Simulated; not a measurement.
# GaN (F-43m): Sb_Ga, q = −1, part 2 of 2

One charge state (−1) of a substitutional impurity in GaN (F-43m), run in a cell of 54 host atoms with 1 Ga taken out and 1 Sb put in.

Plane-wave PAW DFT, r2SCAN; relaxation and single points of a defect supercell at fixed charge in a uniform background.

So far: The structure; Relaxing the atoms, r2SCAN.

## 2. Relaxing the atoms, r2SCAN (continued)

Level of this step: plane-wave PAW DFT, r2SCAN; relaxation of all atoms of a defect supercell at fixed charge in a uniform background; PAW set soft_1.

Step by step:

| step | energy less that of the first step (eV) | largest force component (eV/Å) |
| --- | --- | --- |
| 1 | 0.0000 | 2.4100 |
| 2 | -1.9195 | 1.3507 |
| 3 | -2.8066 | 0.5166 |
| 4 | -2.9980 | 0.3359 |
| 5 | -3.0092 | 0.4670 |
| 6 | -3.0665 | 0.1112 |
| 7 | -3.0698 | 0.0685 |
| 8 | -3.0722 | 0.0106 |

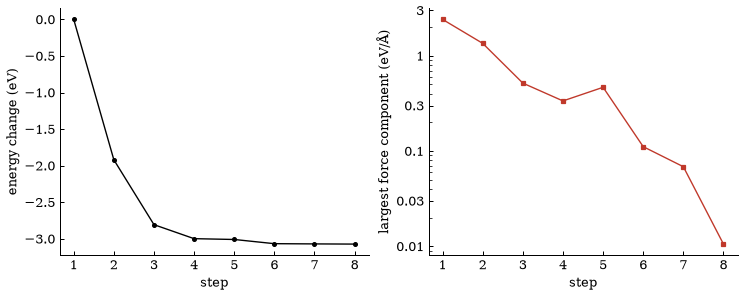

Energy and largest force along the relaxation.

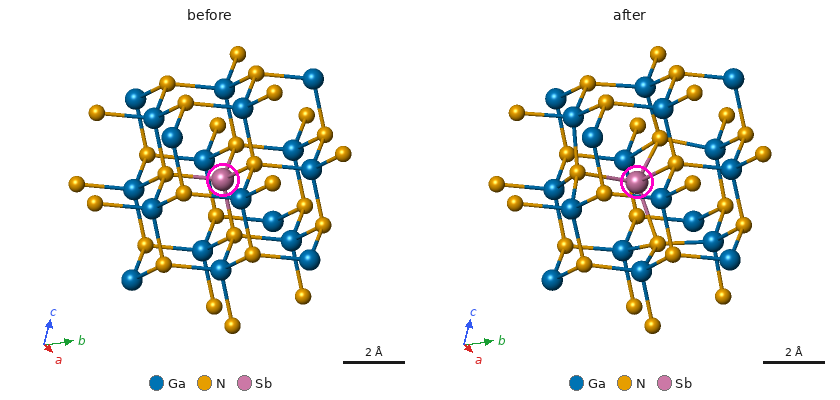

Before and after: the atoms that start within 5 Å of the centre. Sb35, which moves most, is ringed if it is among them.

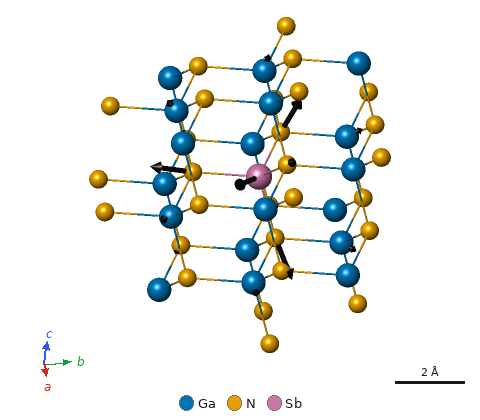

Displacements in the relaxation from the typed sites near the centre, exaggerated, the mean shift taken out; the longest in the cell stands for 0.36 Å.

The atoms that moved most (Å, from the sites as typed, ahead of the random displacement, the mean shift of all atoms taken out):

| atom | dx | dy | dz | length |
| --- | --- | --- | --- | --- |
| Sb35 | -0.210 | -0.209 | -0.210 | 0.363 |
| N30 | -0.143 | 0.235 | -0.143 | 0.310 |
| N18 | 0.235 | -0.142 | -0.142 | 0.309 |
| N34 | -0.142 | -0.143 | 0.235 | 0.309 |
| N36 | 0.044 | 0.045 | 0.044 | 0.077 |
| Ga25 | 0.014 | 0.057 | -0.023 | 0.063 |
| Ga47 | -0.023 | 0.057 | 0.014 | 0.063 |
| Ga21 | 0.014 | -0.024 | 0.057 | 0.063 |

The largest force component ends at 0.0106 eV/Å, within the tolerance of 0.02 eV/Å. The energy fell by 3.07 eV, counted from the randomly displaced start.

Neighbours of Sb35 at the end:

| atom | distance (Å) |
| --- | --- |
| N18 | 2.167 |
| N30 | 2.168 |
| N34 | 2.168 |
| N36 | 2.387 |
| Ga17 | 2.892 |
| Ga29 | 2.892 |
| Ga33 | 2.893 |
| Ga51 | 3.260 |
| Ga13 | 3.260 |
| Ga47 | 3.261 |
| Ga25 | 3.261 |
| Ga5 | 3.261 |
| Ga21 | 3.261 |

## 3. Single point on the relaxed structure

This run also reports how far each state near the gap is spread, and the spin density at the nuclei.

Input file qm1_M1.point/input.yaml:

```yaml
crystal:
  checkpoint: "../qm1_M1.relax.run"
  host: checkpoint
total_charge: -1
basis:
  ecutwfc: 500
  xc_grid: 2
hamiltonian:
  xc: r2scan
  pseudopotentials: { kind: paw, paw: { folder: soft_1 } }
kpoints:
  mp_grid: { grid: [2, 2, 2], shift: [0.5, 0.5, 0.5] }
magnetization:
  spin_polarized: true
  initial_magnetization: 1
  spin_locking: { lock_magnetization: hard }
scf:
  occupations: { method: fixed }
  max_iter: 100
output:
  forces: true
  eigenvalues: true
  charged_corrections:
    epsilon: 6.0
    static_epsilon: 10.56
    defect_position: [0.333333, 0.666667, 0.666667]
  eigenstates: { localisation: true }
  populations: true
  efg: {}
  band_densities: [{ bands: [v1, v1] }, { bands: [c1, c1] }]
  write_density: true
  write_potential: true
  volumetric_format: npy
checkpoint:
  read: "../qm1_M1.relax.run"
  write: "../qm1_M1.point.run"
  compress: false
  write_wavefunctions: false
  write_every: 100000
```

On the command line:

```console
> dft run input.yaml --threads 4 --pin off --max-ram 15073MiB --backend cpu --events-out ev --progress --plain --runs-dir out
```

Numbers of over 12 decimals in the logs are rounded to 6 here.

Log:

```text
[...]
crystal.checkpoint: the structure is that of <dir>, a `relax` run, at its step 8: its result, under r2scan at a charge of -1 e; 54 atoms read, 0 with a starting moment; crystal.structure_sha256 for this input is
Sb: output.efg is read without spin–orbit coupling, which moves field gradients at and beside such atoms by some per cent and up to a factor of two; PAW files take it under magnetization.noncollinear and magnetization.spin_orbit
[...]
Crystal: 54 atoms, lattice volume = 614.353 Å³
Basis set: ecut = 500 eV, 15593 PW (Γ), exchange–correlation on 144×144×144 points (8 copies of the dense FFT grid, shifted against one another)
Bands: 299, of which v1, the nominal top of the filled ones, is band 245 counted from 1 (244 counted from 0)
Symmetry: 1 space group operations
[...]
k-points: 4 of 8 (time reversal used)
[...]
Stability of the state it starts from, as read at its close in the collinear treatment: not read, because the mixer in use, unlike msr1, does not test its closes by its own steps (another_mixer); its run was given moments
Starting moments: Σ|m| = 1 μB on 54 of 54 sites; this step starts from the density that it was given
[...]
SCF iter   1: F=—  HF=-115452.630452 eV  |F-HF|=—  |Δ(HF+E_count)|=         —  Δρ=1.21e-6 (↑1.21e-6 ↓1.17e-6)  dr2=2.25e-8  dr2_τ=1.33e-10  dr2_m=3.54e-11  M=1.000 μB ∫|m|=1.078 μB  β_m=1.20  ethr=1.46e-11  ⟨swp⟩=3.0  Hψ=5892  notcnv=0
[...]
SCF iter   2: F=-115452.630452 eV  HF=-115452.630452 eV  |F-HF|=9.87e-9  |Δ(HF+E_count)|=   9.23e-9  Δρ=9.38e-7 (↑9.38e-7 ↓9.25e-7)  dr2=1.44e-8  dr2_τ=7.87e-11  dr2_m=7.27e-12  M=1.000 μB ∫|m|=1.078 μB  ethr=4.61e-12  ⟨swp⟩=6.0  Hψ=11331  notcnv=0
SCF 1 converged in 2 iterations: F = -115452.630452 eV  dr2 = 1.44e-8
[...]
this state was not tested for a lower state beside it, because the mixer in use, unlike msr1, does not test its closes by its own steps (another_mixer; see scf.mixing.algorithm and scf.lower_state_search)
SCF converged after 2 iterations
Magnetization: 1.0000 μB (245.0000 up, 244.0000 down)
Absolute magnetization: 1.0847 μB (∫|ρ↑−ρ↓|, with the PAW one-centre terms)
[...]
Per-site moments (μB) at R_I (Å): [(0.00076116, 0.803428), (0.00376739, 0.802240), (0.00111242, 0.797159), [... 51 left out ...]
Free energy (F): -115452.630452 eV
[...]
Internal energy: -115452.630452 eV  (E = F + TS)
E sigma→0 (E₀):  -115452.630452 eV
Fermi energy:    12.800420 (↑ 12.841111, ↓ 12.068227) eV
[...]
--- Forces (eV/Å), atoms counted from 1 ---
  atom   1  Ga     0.00186966    -0.00324078     0.00112047
  atom   2  N      0.00161632     0.00292824    -0.00047089
  [... 14 atoms left out ...]
  atom  17  Ga    -0.00178224     0.00097380     0.00071111
  atom  18  N     -0.00159452     0.00256463     0.00379471
  [... 4 atoms left out ...]
  atom  23  Ga     0.00321471    -0.00374375     0.00365773
  [... 5 atoms left out ...]
  atom  29  Ga    -0.00273498    -0.01067494    -0.00349771
  atom  30  N      0.00601817     0.00250410     0.00559513
  [... 2 atoms left out ...]
  atom  33  Ga     0.00137053     0.00144523    -0.00229771
  atom  34  N      0.00412945     0.00465046    -0.00144126
  atom  35  Sb     0.00240418     0.00037738     0.00429405
  atom  36  N     -0.00420725    -0.00574720    -0.00314450
  [... 16 atoms left out ...]
  atom  53  Ga     0.00064825    -0.00179728    -0.00250436
  [... 1 atom left out ...]
  max |Σ_I F_I| component: 6.06e-3 eV/Å
--- PAW observables at the nuclei: V_zz in 10²¹ V/m², potentials from the cell's mean, atoms counted from 1 ---
  [... 32 lines on atoms farther from the defect left out ...]
  atom  17  Ga V_zz =    -1.956352   η = 0.0304   by run symmetry: allowed
            electrostatic potential = -4135.616987 V   contact ρ = 191344.655357 e/Å³   contact ρ_s (e/Å³): all electrons +0.087329, valence +0.072250
  atom  18  N  V_zz =    -2.167841   η = 0.4307   by run symmetry: allowed
[...]
atom  23  Ga V_zz =    +1.971142   η = 0.9417   by run symmetry: allowed
[...]
atom  29  Ga V_zz =    -1.959830   η = 0.0013   by run symmetry: allowed
[...]
atom  30  N  V_zz =    -2.172464   η = 0.4252   by run symmetry: allowed
[...]
atom  33  Ga V_zz =    -1.957672   η = 0.0272   by run symmetry: allowed
[...]
atom  34  N  V_zz =    -2.169798   η = 0.4293   by run symmetry: allowed
[...]
atom  35  Sb V_zz =   -32.507515   η = 0.0005   by run symmetry: allowed
[...]
atom  36  N  V_zz =    -0.551448   η = 0.0037   by run symmetry: allowed
[...]
atom  53  Ga V_zz =    +1.955683   η = 0.9260   by run symmetry: allowed
[...]
--- Charged-cell corrections in eV (Makov–Payne, q = -1.000 e, ε = 6.000 of the electrons, 10.560 with the ions) ---
[...]
E_corr1          = +0.407697  (monopole, q²α_M/2εL)
  F Makov-Payne    = n/a  (the rows are of the electrons' constant alone; dft place-levels tells what screens the charge)
[...]
--- Band table (eV; the first three rows and the last of 8) ---
[...]
[... further k-points left out ...]
--- Löwdin populations: 54 sites ---
  site symbol       q [e]    m [muB]
     0     Ga     12.1766     0.0040
     1      N      5.8161     0.0047
  [... 14 atoms left out ...]
    16     Ga     12.2345     0.0230
    17      N      5.8698     0.0374
  [... 4 atoms left out ...]
    22     Ga     12.1973     0.0080
  [... 5 atoms left out ...]
    28     Ga     12.2343     0.0229
    29      N      5.8698     0.0374
  [... 2 atoms left out ...]
    32     Ga     12.2343     0.0230
    33      N      5.8697     0.0374
    34     Sb     13.8106     0.3028
    35      N      5.8415     0.2091
  [... 16 atoms left out ...]
    52     Ga     12.1973     0.0080
  [... 1 atom left out ...]
  spilling = 0.001904 (of n_electrons = 489.000000)
--- Band densities, each state counted as filled ---
  window                                       electrons  max residual (eV)  cut levels
  bands: [v1, v1]                    1.000000 + 1.000000             1.9e-5           0
  bands: [c1, c1]                    1.000000 + 1.000000             1.9e-5           0
```

It took 1.9 min on 4 threads of Arm Neoverse V2, shared host; peak memory 4.8 GiB.

From eigenstates.tsv, first k-point; energies on the run's zero. The participation number counts the atoms that a state is spread over, of 54; bands count from 0.

| spin | band | energy (eV) | occupation | participation | largest share on | share |
| --- | --- | --- | --- | --- | --- | --- |
| down | 238 | 9.026 | 1.00 | 14.1 | N36 | 0.20 |
| down | 239 | 9.174 | 1.00 | 35.8 | N42 | 0.05 |
| down | 240 | 9.175 | 1.00 | 35.8 | N50 | 0.05 |
| down | 241 | 9.633 | 1.00 | 34.8 | N24 | 0.05 |
| down | 242 | 9.634 | 1.00 | 34.8 | N32 | 0.05 |
| down | 243 | 11.600 | 1.00 | 9.0 | Sb35 | 0.21 |
| down | 244 | 12.760 | 0.00 | 47.8 | Sb35 | 0.06 |
| down | 245 | 13.542 | 0.00 | 12.3 | Sb35 | 0.21 |
| down | 246 | 14.166 | 0.00 | 29.1 | Sb35 | 0.12 |
| down | 247 | 14.167 | 0.00 | 29.1 | Sb35 | 0.12 |
| down | 248 | 14.398 | 0.00 | 51.2 | N10 | 0.03 |
| up | 239 | 9.151 | 1.00 | 36.0 | N42 | 0.05 |
| up | 240 | 9.151 | 1.00 | 36.0 | N50 | 0.05 |
| up | 241 | 9.609 | 1.00 | 35.1 | N24 | 0.04 |
| up | 242 | 9.609 | 1.00 | 35.1 | N32 | 0.04 |
| up | 243 | 11.406 | 1.00 | 8.9 | Sb35 | 0.20 |
| up | 244 | 12.585 | 1.00 | 23.5 | Sb35 | 0.15 |
| up | 245 | 13.042 | 0.00 | 18.8 | Sb35 | 0.16 |
| up | 246 | 14.032 | 0.00 | 20.6 | Sb35 | 0.16 |
| up | 247 | 14.032 | 0.00 | 20.6 | Sb35 | 0.16 |
| up | 248 | 14.364 | 0.00 | 51.5 | Ga9 | 0.03 |
| up | 249 | 14.512 | 0.00 | 42.8 | Ga37 | 0.04 |

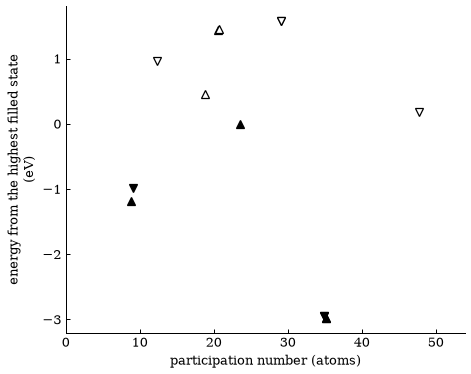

States next to the filling edge at the first k-point: energy against spread. Filled marks are occupied, open marks empty; triangles up and down are the spins.

Valence electrons by atom (Löwdin), nearest atoms first, with the excess over far atoms of the same element, which can also hold differences between inequivalent host sites (the log counts sites from 0):

| atom | distance from the centre (Å) | electrons | excess |
| --- | --- | --- | --- |
| Sb35 | 0.36 | 13.811 | - |
| N36 | 2.03 | 5.841 | 0.024 |
| N34 | 2.24 | 5.870 | 0.052 |
| N18 | 2.25 | 5.870 | 0.052 |
| N30 | 2.25 | 5.870 | 0.052 |
| Ga23 | 3.17 | 12.197 | 0.018 |
| Ga33 | 3.17 | 12.234 | 0.055 |
| Ga53 | 3.18 | 12.197 | 0.018 |

The largest moments in the atoms' spheres: N36 0.16, Sb35 0.08, N34 0.03, N18 0.03, N30 0.03, N32 0.01 μB.

Isotropic hyperfine couplings from the contact spin densities (Fermi contact term with core polarisation, no dipolar part), the largest:

| atom | isotope | distance from the centre (Å) | contact spin density (e/Å³) | A (MHz) |
| --- | --- | --- | --- | --- |
| Sb35 | 121Sb | 0.36 | 14.2 | 2272.2 |
| N36 | 14N | 2.03 | 2.79 | 133.7 |
| Ga53 | 69Ga | 3.18 | 0.235 | 37.5 |
| Ga31 | 69Ga | 3.18 | 0.235 | 37.5 |
| Ga23 | 69Ga | 3.17 | 0.235 | 37.5 |
| Ga37 | 69Ga | 5.50 | 0.193 | 30.8 |
| Ga39 | 69Ga | 4.50 | 0.187 | 29.8 |
| Ga43 | 69Ga | 4.51 | 0.187 | 29.8 |
| Ga1 | 69Ga | 4.51 | 0.187 | 29.8 |
| Ga11 | 69Ga | 5.49 | 0.186 | 29.6 |

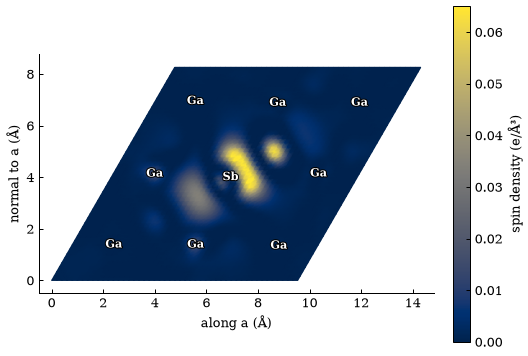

Spin density in the ac plane at fractional y = 0.667, through the centre, with atoms of Ga and Sb within 0.45 Å of it.

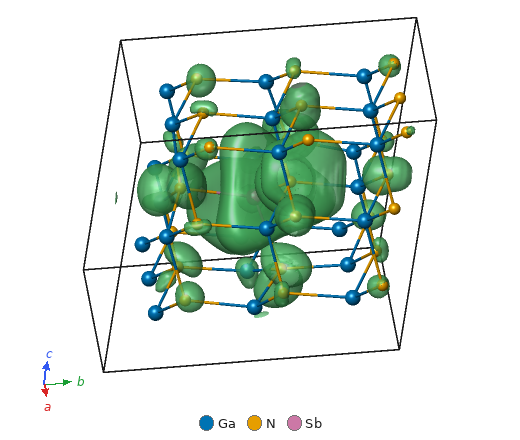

Surface of spin density = 0.0044 e/Å³, which holds about 70 % of the integral of its size.

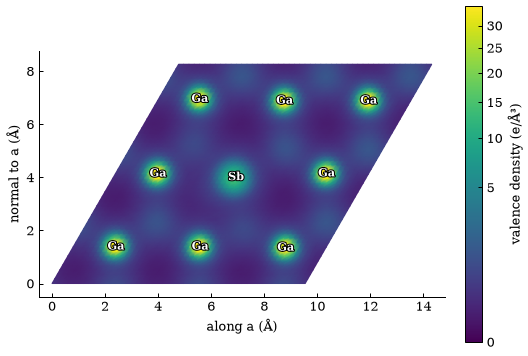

Valence density in the ac plane at fractional y = 0.667, through the centre, with atoms of Ga and Sb within 0.45 Å of it. It is the smooth field of the valence electrons, not physical close to the nuclei. The colour scale is stretched toward low values.

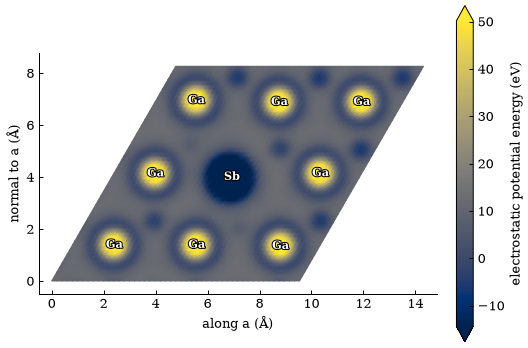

Electrostatic potential energy in the ac plane at fractional y = 0.667, through the centre, with atoms of Ga and Sb within 0.45 Å of it. With pseudopotentials it is smooth inside the atoms' cores, unlike the true potential.

From the caveats of place-levels on the r2SCAN run of this state at a 2×2×2 shifted mesh, each cut to its opening words:

- charge −1 (1 μB): a band-filling correction moves a carrier to the host's band edge, which changes its energy by -1.042 eV
- charge −1 (1 μB): its alignment with the host at atomic sites is doubtful: the mean over the far sites moves by +0.2062 eV from their farther parts to their nearer, more than [...]
- charge −1 (1 μB): flagged: stability check not made

## 4. What came out

- charge: −1
- total moment: 1.00 μB, locked in the input
- energy gained in the first finished relaxation of this state as set up: 3.07 eV, from the randomly displaced start
- largest displacement from the ideal sites: 0.36 Å
- neighbours of Sb35: N 2.17, N 2.17, N 2.17, N 2.39, Ga 2.89, Ga 2.89, Ga 2.89 Å
- move of Sb35 off its site: 0.36 Å
- states at the filling edge: highest filled above lowest empty

**Reading.** At charge −1 the cell relaxes by 3.07 eV from its start (a figure that depends in part on that start) in its first finished relaxation; after the last one (r2SCAN) atoms stand up to 0.36 Å from the ideal sites. place-levels (r2SCAN) holds charge −1 at 1 μB, and puts (0/−1) at 2.52 eV (with band filling) above the valence top, with a gap of 2.17 eV. The energy fell by 3.072 eV from the randomly displaced start; against the sites as typed, Sb35 ends farthest off, by 0.36 Å, once the mean shift is taken out. Against a neutral run at the same places, place-levels reads the difference in charge as narrow (1.06 Å where it is widest against the cell, wide from 1.35 Å); the carrier so read can be that of either run. Under r2SCAN at a 2×2×2 shifted mesh, the highest filled level lies above the lowest empty one, over k-points or spin channels, which fixed occupations don't describe. Under r2SCAN at a 2×2×2 shifted mesh, the place-levels run that reads this state adds a band-filling term of -1.04 eV, which it does where it finds carriers beyond a band edge of the host. Limits: r2SCAN makes the gap too small and tends to spread out bound carriers; spin–orbit coupling, which can matter with heavy atoms, is left out.

[Logs are printed without paths, hosts, clocks, repeated set-up lines and the standing remarks that a program may print on its own settings, such as how far it seeks lower states.]

[Hosts, paths, dates, database ids (printed as entryN), source tags and the programs' standing remarks are cut or masked in the printed files.]

[A defect's name tells the site on which it was built; relaxed atoms can leave that site.]

[For some hosts the program warned that the k-mesh of the response run may be too coarse for force constants and the static dielectric constant; such warnings are not shown here.]
